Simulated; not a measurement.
# Resistivity of MoRuP from phonon scattering

MoRuP, orthorhombic, space group Pnma (No. 62), with a = 5.973 Å, b = 3.851 Å and c = 6.916 Å. Computed with PBEsol: phonons by linear response on 2 × 4 × 2 wavevectors and couplings interpolated to an 8 × 16 × 8 mesh, at the computed lattice constants.

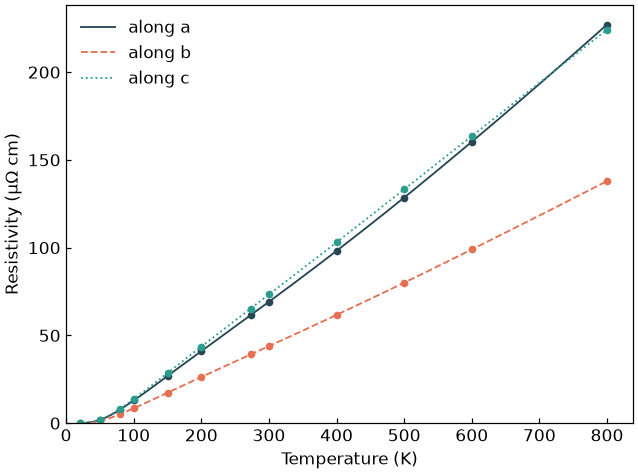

At 300 K scattering by phonons gives 69.1 μΩ cm along a, 43.9 μΩ cm along b and 73.3 μΩ cm along c. Between the two finest meshes of electron states the mean over directions at 300 K still changes by 10 %. Impurities, defects and surfaces, which add to the resistivity of a real sample, are left out.

Cost of the run (DFPT phonons and electron-phonon coupling, PBEsol, MoPRu, 12 atoms, k-mesh 6×8×6, cutoff 420 eV, q-mesh 2×4×2, dense mesh 8×16×8): 8.6 min of wall time on 1 × NVIDIA GB200 (shared by up to 2 runs) with 16 threads of Arm Neoverse V2, shared host.
